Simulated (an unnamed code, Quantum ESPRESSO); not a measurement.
The system is VRu (Pm-3m), space group Pm-3m.

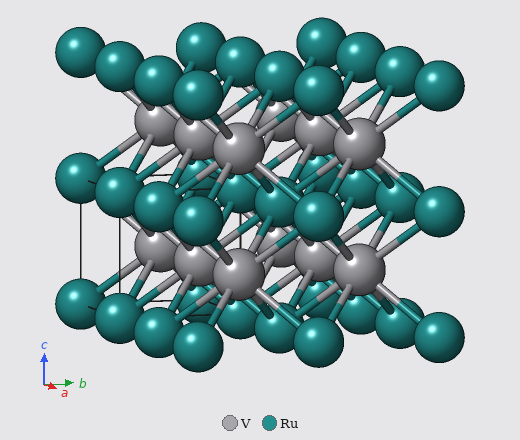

The structure (vanadium grey, ruthenium teal). 3×2×2 cells are drawn. Some periodic images of atoms are drawn too.

The structure is cubic, space group Pm-3m (No. 221). The conventional cell has a = 2.971 Å, b = 2.971 Å, c = 2.971 Å, α = 90.00°, β = 90.00°, γ = 90.00°. Nearest to V lie 8 Ru at 2.57 Å. Ru has 8 V at 2.57 Å nearest. Farther neighbours are not listed.

```xyz
2
Lattice="2.9705 0.0000 0.0000 0.0000 2.9705 0.0000 0.0000 0.0000 2.9705" Properties=species:S:1:pos:R:3 pbc="T T T"
V     1.4853    1.4853    1.4853
Ru    0.0000    0.0000    0.0000
```

Method: DFT PBEsol, scalar-relativistic, plane waves, PAW (unnamed code). Run with cutoff 420 eV, 6×6×6 k-mesh, Gaussian occupations, smearing width 0.2 eV, 8×8×8 scattering mesh, electron occupations off, 2×2×2 q-mesh. The resistivity is not converged: the component that moves most changes by 24 % between the two finest meshes at 300 K.

Question: What does the calculation give for the Eliashberg function α²F against phonon energy?

λ = 2∫α²F(ω)/ω dω weights soft modes most: the lower half of the spectrum holds 55 % of the area but 73 % of λ. Twice the integral of α²F/ω over this curve gives λ = 1.9, half of it from below 12.9 meV. Distinct peaks of the Eliashberg function α²F (α²F) stand at 10.0, 14.0, 24.4 and 31.8 meV; the one at 9.98 meV is strongest.

The Eliashberg function α²F has structure finer than the step of the table below, so its rows give means over 2.5 meV, whole bins alone (the curve runs from 0.133 to 33.9 meV). Peaks (meV: height): α²F 9.98: 1.73, 13.97: 1.08, 24.35: 0.788, 31.80: 0.75; α²F tr 9.98: 1.68, 13.97: 0.981, 24.35: 0.866, 31.80: 0.875.

Eliashberg function α²F against phonon energy; means over each step:

```
phonon energy (meV)      α²F   α²F tr
                2.5   2.6e-4   1.3e-4
                5.0  0.00577  0.00300
                7.5    0.112   0.0762
               10.0     1.21     1.15
               12.5     1.02    0.963
               15.0    0.837    0.754
               17.5    0.239    0.218
               20.0   0.0883   0.0716
               22.5    0.550    0.481
               25.0    0.559    0.591
               27.5    0.324    0.351
               30.0    0.535    0.610
               32.5    0.421    0.469
```

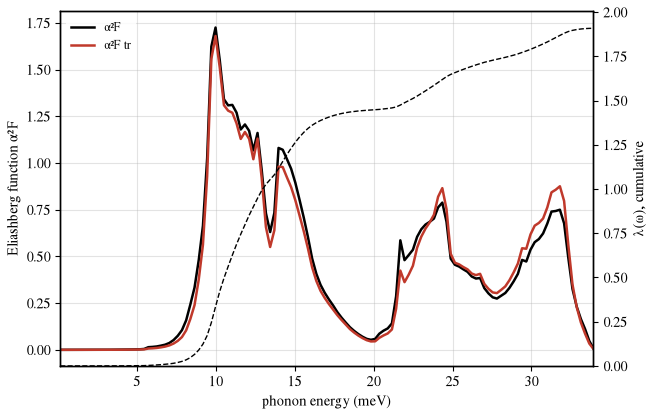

Eliashberg function α²F, plotted against phonon energy. The dashed line is the running λ.

Cost of the run (unnamed code, DFPT phonons and electron-phonon coupling, PBEsol, VRu, 2 atoms, k-mesh 6×6×6, cutoff 420 eV, q-mesh 2×2×2, dense mesh 8×8×8): 19 s of wall time on 4 threads of Intel Xeon Platinum 8488C (Sapphire Rapids), shared host.

[Logs are printed without paths, hosts, clocks, repeated set-up lines and the standing remarks that a program may print on its own settings, such as how far it seeks lower states.]

[Hosts, paths, dates, database ids (printed as entryN), source tags and the programs' standing remarks are cut or masked in the printed files.]

[This study's Quantum ESPRESSO runs used version 7.5.]
